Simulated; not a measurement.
**Single-point calculation, with input and output: Ti4Al4S**

System: Ti4Al4S (slab, 9 atoms in the cell).
Method: DFT PBEsol, scalar-relativistic, plane waves, PAW, no spin polarisation.

The structure derives from an entry of the Crystallography Open Database. It belongs to a series of runs on one base structure; here: S lifted by +2.00 A from its best place. Figures and captions count atoms from 1; the log counts them from 0 in places.

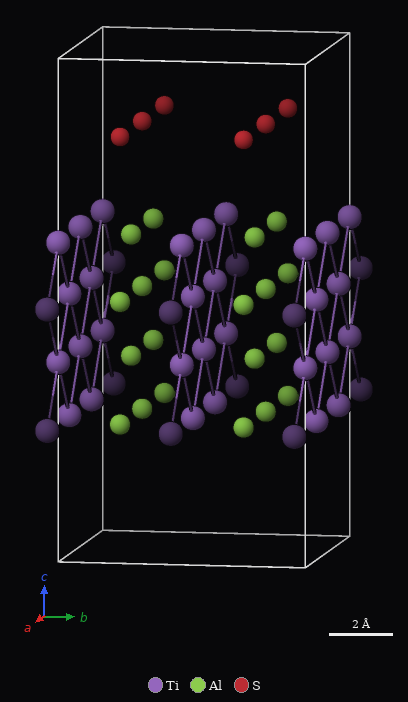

Figure 1. The input geometry (ball-and-stick view of the 2 × 2 repeat of the cell, with the vacuum cut short, seen slightly off an axis; neighbours outside the cell are drawn fainter).

Key numbers:

| quantity | value |
| --- | --- |
| outcome | converged |
| electrons treated | 66 |
| free energy | −12875.8237 eV |
| work function, top face | 6.88 eV |
| work function, bottom face | 4.01 eV |
| Fermi energy | 0.425 eV |
| gap on the k-point mesh | none (metallic) |
| work function (upper face) | 6.88 eV |
| largest force (length of the vector) | 1.375 eV/Å |
| hardware | 1 thread of AMD EPYC (Zen 3), 32 GiB of memory available, shared host |
| wall time | 34 s |
| peak memory | 0.63 GiB |

Warnings of the run: the exchange-correlation potential is rough where the density is thin.

Input:
```yaml
crystal:
  lattice:
    - [3.952951199, 0.0, 0.0]
    - [0.0, 4.0387404748, 0.0]
    - [0.0, 0.0, 24.9294267986]
  atoms:
    - { symbol: Ti, position: [0.5, 0.0, 0.3409625126] }
    - { symbol: Al, position: [0.0, 0.5, 0.3409625126] }
    - { symbol: Ti, position: [0.0, 0.0, 0.4202453463] }
    - { symbol: Al, position: [0.5, 0.5, 0.4202453463] }
    - { symbol: Ti, position: [0.5, 0.0, 0.4989077277] }
    - { symbol: Al, position: [0.0, 0.5, 0.5005150143] }
    - { symbol: Ti, position: [0.0, 0.0, 0.5755352546] }
    - { symbol: Al, position: [0.5, 0.5, 0.5780257623] }
    - { symbol: S, position: [1.0, 0.5, 0.7151871537] }
basis:
  ecutwfc: 420
kpoints:
  mp_grid: { grid: [7, 7, 1] }
hamiltonian:
  xc: pbesol
scf:
  occupations: { method: gaussian, width: 0.1 }
output:
  forces: true
  stress: true
  eigenvalues: true
  write_density: true
  write_potential: true
  elf: true
  volumetric_format: npy
efield:
  axis: 3
  dipole_correction: true
  ramp_width: 0.04
```

Run as:
```bash
dft run input.yaml --threads 1 --pin off --max-ram 2560MiB --backend cpu --events-out ev --progress --plain --runs-dir out
```

Output:
```
Engine: dft, x86_64-unknown-linux-gnu
Pseudopotentials: kind: paw
Pseudopotential: Ti, paw, valence charge 12, recommended cutoff 420 eV (normal), Ti.paw
Pseudopotential: Al, paw, valence charge 3, recommended cutoff 420 eV (normal), Al.paw
Pseudopotential: S, paw, valence charge 6, recommended cutoff 420 eV (normal), S.paw
Functional definition: PBEsol
  exchange = pbesol_x
  correlation = pbesol_c
Crystal: 9 atoms, lattice volume = 397.997 Å³
Basis set: ecut = 420 eV, 7815 PW (Γ), exchange–correlation on 54×54×360 points (8 copies of the dense FFT grid, shifted against one another)
Bands: 42, of which v1, the nominal top of the filled ones, is band 33 counted from 1 (32 counted from 0)
Symmetry: 4 space group operations
Space group: Pmm2 (ITA 25), of the structure as read, at distance tolerance 7.4e-5 Å
k-points: 16 of 49
Non-local potential: Ti, projectors of the file, l = 0: 3, l = 1: 2, l = 2: 3, l = 3: 1
Non-local potential: Al, projectors of the file, l = 0: 2, l = 1: 2, l = 2: 1
Non-local potential: S, projectors of the file, l = 0: 2, l = 1: 2, l = 2: 2
PAW form: soft (Blöchl's): semilocal exchange-correlation on the pseudo side does not see the compensation charge
PAW frozen core: Ti, regenerated for the run's functional, and the local potential with it (the file was generated under x = pbe(κ = 0.804, μ = 0.2195149727645171), c = pbe(β = 0.06672455060314922))
PAW frozen core: Al, regenerated for the run's functional, and the local potential with it (the file was generated under x = pbe(κ = 0.804, μ = 0.2195149727645171), c = pbe(β = 0.06672455060314922))
PAW frozen core: S, regenerated for the run's functional, and the local potential with it (the file was generated under x = pbe(κ = 0.804, μ = 0.2195149727645171), c = pbe(β = 0.06672455060314922))
PAW one-centre angular grid: Ti, 590 points (default); XC on 64 Gauss nodes
PAW one-centre angular grid: Al, 110 points (default); XC on 64 Gauss nodes
PAW one-centre angular grid: S, 110 points (default); XC on 64 Gauss nodes
Initial density: superposition of atomic densities (neutral atoms: chi_scale 0, normalization atom), corrected by the library's trained network
Initial wavefunctions: pseudopotential atomic-orbital guess
Functional: x = pbesol(κ = 0.804, μ = 0.12345679012345678), c = pbesol(β = 0.046)
SCF iter   1: F=—  HF=-12876.171555 eV  |F-HF|=—  |Δ(HF+E_count)|=         —  Δρ=1.96e-2  dr2=2.19e1  ethr=1.77e-3  p=-0.264 e·Å  D=-1.20e-1 V/Å  ΔV_dip=2.99 eV  dr2_dipole=7.83e0  V_vac-E_F(+/−)=7.22/4.23 eV  ⟨swp⟩=7.5  Hψ=3140  notcnv=0
efield: sawtooth ramp at fractional position 0.0081 (placed from the atoms, in the widest stretch of the axis that holds none; the zero of the levels goes with the place), width 0.0400; the density the first Hamiltonian is built on has a dipole p = -0.264 e·Å; the dipole correction subtracts the counter field D = -1.20e-1 V/Å, which shifts the + side's vacuum level by +2.99 eV against the − side's; the planar-averaged density in the ramp window peaks in size at 9.3e-6 e/Å³
preconditioner: auto → LDOS  [metal: Δε(μ)=0.036 eV  Ē_g=3.783 eV  σ=0.100 eV  W_gap=0.20  n_scr=56 (ndim 8)  ℏωp=10.9 eV  f_vac=0.490  D(μ)=9.62/eV (n_scr^D=60)  β→1.0]
SCF iter   2: F=—  HF=-12876.117061 eV  |F-HF|=—  |Δ(HF+E_count)|=   5.45e-2  Δρ=2.08e-2  dr2=2.61e1  ethr=1.77e-3  p=-0.210 e·Å  D=-9.54e-2 V/Å  ΔV_dip=2.38 eV  dr2_dipole=1.29e1  V_vac-E_F(+/−)=6.62/4.24 eV  ⟨swp⟩=2.2  Hψ=1000  notcnv=0  defer=26
SCF iter   3: F=—  HF=-12875.848571 eV  |F-HF|=—  |Δ(HF+E_count)|=   2.68e-1  Δρ=6.52e-3  dr2=2.68e0  ethr=1.77e-3  p=-0.235 e·Å  D=-1.07e-1 V/Å  ΔV_dip=2.67 eV  dr2_dipole=1.47e0  V_vac-E_F(+/−)=6.78/4.11 eV  ⟨swp⟩=1.0  Hψ=645  notcnv=0  defer=26
SCF iter   4: F=—  HF=-12875.824900 eV  |F-HF|=—  |Δ(HF+E_count)|=   2.37e-2  Δρ=2.05e-3  dr2=1.64e-1  ethr=1.77e-3  p=-0.251 e·Å  D=-1.14e-1 V/Å  ΔV_dip=2.85 eV  dr2_dipole=5.37e-2  V_vac-E_F(+/−)=6.88/4.04 eV  ⟨swp⟩=1.0  Hψ=790  notcnv=0  defer=6
SCF iter   5: F=—  HF=-12875.823691 eV  |F-HF|=—  |Δ(HF+E_count)|=   1.21e-3  Δρ=5.32e-4  dr2=2.90e-3  ethr=2.48e-4  p=-0.250 e·Å  D=-1.14e-1 V/Å  ΔV_dip=2.84 eV  dr2_dipole=8.59e-4  V_vac-E_F(+/−)=6.87/4.03 eV  ⟨swp⟩=1.0  Hψ=653  notcnv=0  defer=26
SCF iter   6: F=—  HF=-12875.823396 eV  |F-HF|=—  |Δ(HF+E_count)|=   2.96e-4  Δρ=3.24e-4  dr2=5.44e-3  ethr=4.40e-6  p=-0.252 e·Å  D=-1.14e-1 V/Å  ΔV_dip=2.85 eV  dr2_dipole=2.79e-3  V_vac-E_F(+/−)=6.87/4.02 eV  ⟨swp⟩=2.0  Hψ=927  notcnv=0  defer=26
SCF iter   7: F=—  HF=-12875.823389 eV  |F-HF|=—  |Δ(HF+E_count)|=   6.36e-6  Δρ=2.32e-4  dr2=2.26e-3  ethr=4.40e-6  p=-0.253 e·Å  D=-1.15e-1 V/Å  ΔV_dip=2.86 eV  dr2_dipole=1.16e-3  V_vac-E_F(+/−)=6.87/4.01 eV  ⟨swp⟩=1.1  Hψ=644  notcnv=0  defer=26
SCF iter   8: F=—  HF=-12875.823380 eV  |F-HF|=—  |Δ(HF+E_count)|=   9.21e-6  Δρ=1.47e-4  dr2=8.99e-4  ethr=3.43e-6  p=-0.253 e·Å  D=-1.15e-1 V/Å  ΔV_dip=2.86 eV  dr2_dipole=4.52e-4  V_vac-E_F(+/−)=6.88/4.01 eV  ⟨swp⟩=1.1  Hψ=644  notcnv=0  defer=26
SCF iter   9: F=—  HF=-12875.823373 eV  |F-HF|=—  |Δ(HF+E_count)|=   7.03e-6  Δρ=4.64e-5  dr2=7.32e-5  ethr=1.36e-6  p=-0.253 e·Å  D=-1.15e-1 V/Å  ΔV_dip=2.86 eV  dr2_dipole=3.29e-5  V_vac-E_F(+/−)=6.88/4.01 eV  ⟨swp⟩=1.0  Hψ=643  notcnv=0  defer=26
SCF iter  10: F=—  HF=-12875.823701 eV  |F-HF|=—  |Δ(HF+E_count)|=   3.27e-4  Δρ=8.10e-6  dr2=6.24e-7  ethr=1.11e-7  p=-0.253 e·Å  D=-1.15e-1 V/Å  ΔV_dip=2.86 eV  dr2_dipole=2.13e-7  V_vac-E_F(+/−)=6.88/4.01 eV  ⟨swp⟩=1.4  Hψ=662  notcnv=0  defer=26
SCF iter  11: F=—  HF=-12875.823701 eV  |F-HF|=—  |Δ(HF+E_count)|=   6.63e-7  Δρ=3.26e-6  dr2=1.34e-7  ethr=1.52e-10  p=-0.253 e·Å  D=-1.15e-1 V/Å  ΔV_dip=2.86 eV  dr2_dipole=5.39e-8  V_vac-E_F(+/−)=6.88/4.01 eV  ⟨swp⟩=23.1  Hψ=6438  notcnv=0
SCF iter  12: F=-12875.823701 eV  HF=-12875.823701 eV  |F-HF|=1.41e-8  |Δ(HF+E_count)|=   3.12e-9  Δρ=2.27e-6  dr2=3.99e-8  ethr=1.52e-10  p=-0.253 e·Å  D=-1.15e-1 V/Å  ΔV_dip=2.86 eV  dr2_dipole=5.68e-9  V_vac-E_F(+/−)=6.88/4.01 eV  ⟨swp⟩=11.5  Hψ=4570  notcnv=0
SCF 1 converged in 12 iterations: F = -12875.823701 eV  dr2 = 3.99e-8
  greatest PAW one-centre occupation: 0.999 electrons in one spin orbital (limit 2), on the Ti atom at site 2 (counted from 0), in its partial waves of l = 0
```

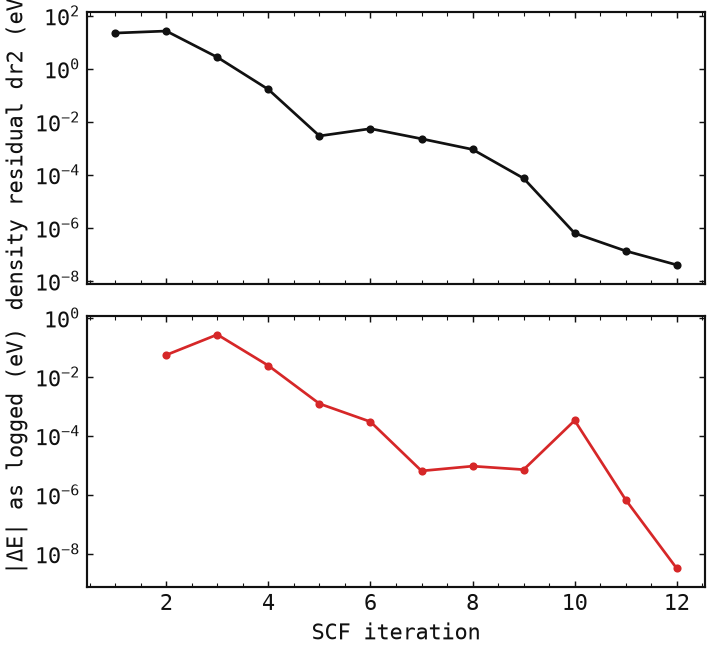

Figure 2. Convergence of the self-consistent field: density residual dr2 and size of the energy change against the SCF iteration. The residual falls almost steadily, with no more than small rises.

```
WARN: The output density's exchange-correlation potential varies sharply where the density is thin. Do not read a vacuum level from v_tot or v_xc, or from such a field of the output density. On a cell that repeats whose density bears no net charge and no dipole along the vacuum's axis use v_es (v_loc + v_h of the components); under efield.dipole_correction with no amplitude use v_es + v_field, which holds any external_charges[].barrier, or the levels of the report's work_function block, which leave it out; under a non-zero efield.amplitude the vacuum is tilted and has no level; on a cell that repeats and bears such a dipole with no correction it is tilted too, and efield.dipole_correction with no amplitude gives each side of its ramp a level where efield: is served; in a cell that repeats whose density bears a net charge (total_charge, or a fill off its count) it is curved and has none; of a slab under crystal.periodic whose density bears no net charge use v_es, which has a level on each side, short of where the two are joined; of another it falls or rises all the way out and has none; of a slab beside external_charges read slab_vacuum_level instead, which it has where they leave it neutral. The grid or the basis barely resolves most such structure, and the values can differ between equally converged runs; as a rule a tighter scf.convergence.dr2_threshold does not remove it. Where the density itself ripples (under the LDA too) a higher basis.ecutwfc lessens it. The files hold the spikes' plane waves up to the density's cutoff. Files: v_tot_of_output_density and the like, and their columns of v_z.tsv (output.write_potential); v_xc_of_output_density and the like, and their columns of v_comp_z.tsv (output.write_potential_components). Measured: with its Gaussian average of σ = 0.25 Å subtracted twice, the exchange-correlation potential is over 0.1 eV at 10 of the grid points where the equally averaged density (valence and model cores) is under 1e-3 e/Å³, and 0.184 eV at the most among them, at an averaged density of 8.5e-4 e/Å³. The input density's (outcome.potential() and, of a run that writes arrays, v_tot and v_xc) is over 0.1 eV, so measured, at 26 points of its own thin density, 0.184 eV at the most. See output.write_potential in the manual, Limitations
SCF converged after 12 iterations
Free energy (F): -12875.823701 eV
Harris-Foulkes:  -12875.823701 eV  (|F-HF|=1.41e-8)
Internal energy: -12875.762173 eV  (E = F + TS)
E sigma→0 (E₀):  -12875.792937 eV
Entropy (-TS):   -0.061528 eV (-6.836 meV/atom)
Fermi energy:    0.424983 eV
Dipole field:    D = -0.114784 V/Å  (p = -0.252464 e·Å, saw-weighted, corrected)
Work function:   Φ+ = 6.8758 eV   Φ− = 4.0143 eV
Levels:          The Fermi level and band energies are counted from a zero that moves with the ramp; work functions are not
--- Per-component energies (eV) ---
  E_band       = -1307.637634
  E_kinetic    = 1277.510519
  E_local      = -43991.438725  (includes V_loc(G=0)·N_el)
  E_nonlocal   = 113.127480
  E_hartree    = 21342.694847
  E_xc         = -632.455437
  E_vxc        = -679.173362  (∫ρ·V_xc dr)
  E_paw        = -6495.225742  (= ΣΔE_a)
  E_vpaw       = -704.429288  (= ΣTr[D̂ρ^β])
  E_aug_tail   = 0.000457  (compensation charges beyond the density's cutoff)
  E_efield     = 0.014489  (sawtooth field / dipole correction)
  E_vefield    = -8.597766  (∫n·V_field dr)
  E_ewald      = 15509.313895
  E_core_change = 0.696043  (= ΣΔE_core)
  E_smearing   = -0.061528  (= −TS)
  E_closure    = -0.000000  (closes the sum)
  Σ components = -12875.823701   (vs F -12875.823701, Δ=0.00e0)
--- Forces (eV/Å), atoms counted from 1 ---
  atom   1  Ti     0.00000000     0.00000000     0.45617941
  atom   2  Al     0.00000000     0.00000000     0.07051112
  atom   3  Ti    -0.00000000     0.00000000    -0.06034232
  atom   4  Al    -0.00000000     0.00000000    -0.39737348
  atom   5  Ti     0.00000000     0.00000000     0.20591067
  atom   6  Al    -0.00000000     0.00000000    -0.00072277
  atom   7  Ti     0.00000000     0.00000000     0.83408765
  atom   8  Al     0.00000000     0.00000000     0.26682101
  atom   9  S     -0.00000000     0.00000000    -1.37507606
  max |Σ_I F_I| component: 4.78e-6 eV/Å
--- Stress (GPa, compression-positive) ---
       -2.634727      -0.000000      -0.000000
       -0.000000      -1.682581      -0.000000
       -0.000000      -0.000000      -2.604843
  P = ⅓ Tr σ = -2.3074 GPa (-23.074 kbar)
--- Band table (eV; the first three rows and the last of 16) ---
  k-point 0: bands = ["-56.2867", "-56.2680", "-55.8192", "-55.7316", "-32.8079", "-32.7585", "-32.6262", "-32.6166", "-32.6032", "-32.5874", "-32.3368", "-32.2633", "-32.2074", "-32.2063", "-31.9727", "-31.9704", "-10.2665", "-8.2591", "-6.8698", "-4.8790", "-3.1483", "-1.2530", "-1.1960", "-0.6283", "-0.5291", "-0.4195", "-0.3324", "-0.3162", "-0.2285", "-0.0265", "0.0110", "0.1246", "0.3270", "0.5582", "0.5805", "0.6427", "0.8680", "1.4572", "1.6692", "1.7284", "1.7343", "2.0909"]
  k-point 1: bands = ["-56.2866", "-56.2679", "-55.8191", "-55.7315", "-32.8076", "-32.7582", "-32.6288", "-32.6193", "-32.6030", "-32.5872", "-32.3400", "-32.2658", "-32.2072", "-32.2059", "-31.9726", "-31.9702", "-10.2404", "-8.0766", "-6.7099", "-4.7440", "-3.0239", "-1.9594", "-1.4307", "-0.9724", "-0.7923", "-0.6454", "-0.3993", "-0.2762", "-0.1087", "0.0175", "0.0902", "0.1735", "0.3208", "0.6230", "0.7290", "0.7852", "1.0309", "1.3533", "1.4987", "1.6509", "1.8774", "2.1360"]
  k-point 2: bands = ["-56.2863", "-56.2677", "-55.8188", "-55.7313", "-32.8071", "-32.7577", "-32.6349", "-32.6251", "-32.6026", "-32.5867", "-32.3471", "-32.2715", "-32.2068", "-32.2052", "-31.9723", "-31.9697", "-10.1805", "-7.5729", "-6.2791", "-4.3905", "-3.1896", "-2.6810", "-2.1799", "-1.4676", "-1.2495", "-0.9927", "-0.5551", "-0.4294", "-0.2757", "-0.1909", "0.3724", "0.5702", "0.5787", "0.6362", "0.7253", "0.9392", "1.1241", "1.2783", "1.6538", "1.7336", "2.0670", "2.1239"]
  k-point 15: bands = ["-56.2835", "-56.2641", "-55.8046", "-55.7489", "-32.8194", "-32.7754", "-32.6336", "-32.6278", "-32.6244", "-32.6151", "-32.3348", "-32.2977", "-32.2346", "-32.2110", "-31.9415", "-31.9321", "-9.9795", "-5.6437", "-4.7997", "-4.5323", "-4.0172", "-2.5472", "-2.0107", "-1.7427", "-1.6282", "-1.1940", "-0.6911", "-0.5468", "-0.3618", "-0.3514", "-0.1094", "0.0953", "0.3249", "0.5147", "0.5984", "0.8244", "1.0721", "1.2131", "1.7100", "1.7517", "1.8964", "1.9295"]
```

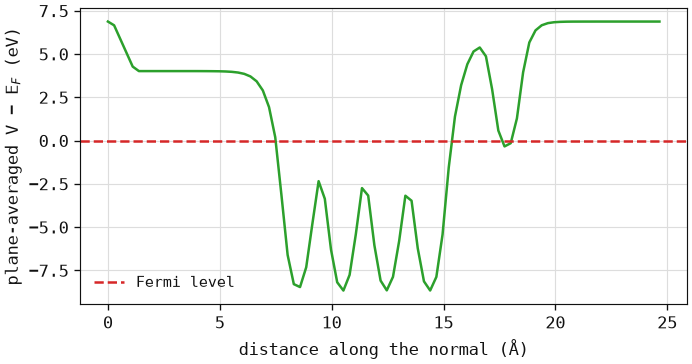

Figure 3. Plane average of the electrostatic potential energy of an electron across the cell, from the Fermi level. The vacuum level lies 6.88 eV above the Fermi level on the upper side and 4.01 eV on the lower.

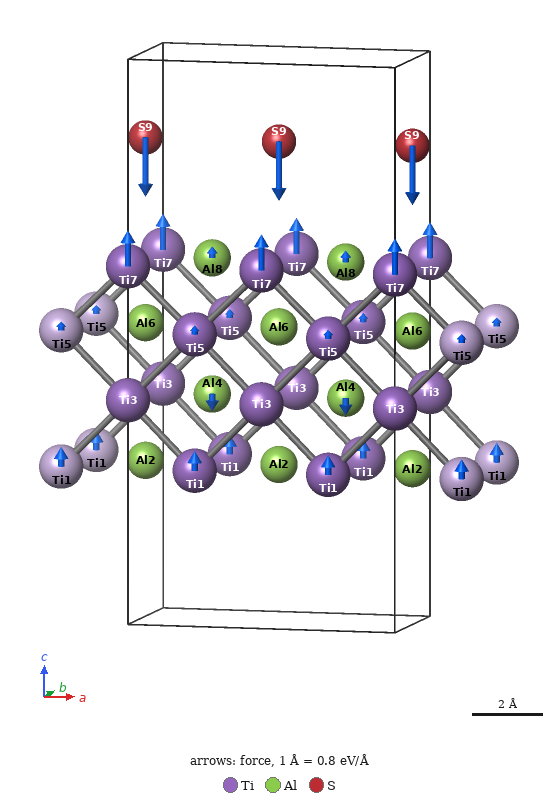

Figure 4. Forces on the atoms as blue arrows (ball-and-stick view of the 2 × 1 repeat of the cell, with the vacuum cut short, seen slightly off an axis; neighbours outside the cell are drawn fainter; atoms are numbered from 1 in the order of the input); the smallest are left out. The largest act on S9 (1.38 eV/Å); Ti7 (0.83 eV/Å); Ti1 (0.46 eV/Å). The geometry is not a stationary point of this energy.

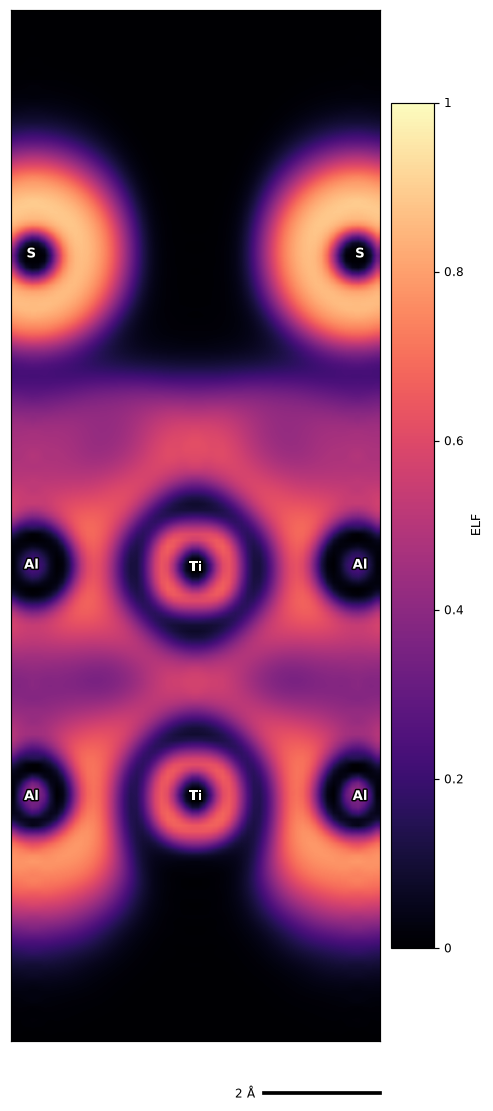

Figure 5. ELF on the (11̄0) plane of the calculation cell, a cut from vacuum to vacuum. Atoms in the plane: Ti, Al and S. The strong features right at Ti lie inside the PAW spheres (semicore, d or f shells) and say nothing about bonding. In a PAW calculation such maps are meaningful between the atoms, not at the nuclei.

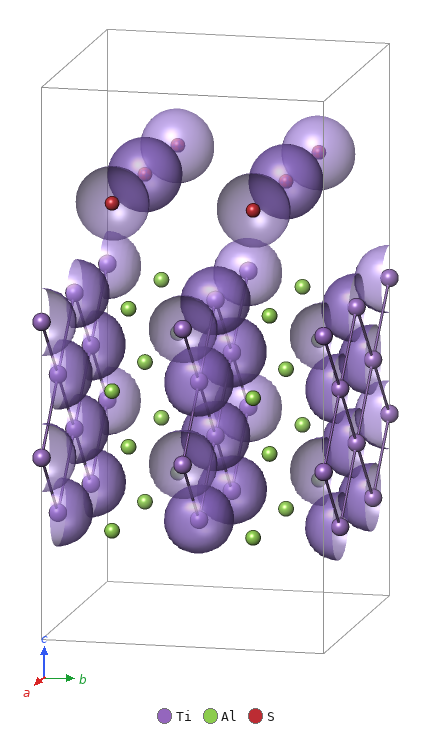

Figure 6. Isosurface of the valence charge density (pseudo) at 0.4 e/Å³ (purple), seen slightly off an axis. Sticks mark near contacts. At this value the density breaks into separate islands; it holds about 60 % of the electrons treated as valence (semicore included). It is pinched off along the Ti–Ti (2.75 Å), Ti–Al (2.75 Å), Al–Al (2.76 Å) and Al–S (3.95 Å) contacts. On the grid the lowest density along these lines, outside the cores, is 0.25 e/Å³ (Ti–Ti, 2.75 Å), 0.23 e/Å³ (Ti–Al, 2.75 Å), 0.23 e/Å³ (Al–Al, 2.76 Å) and 0.05 e/Å³ (Al–S, 3.95 Å).
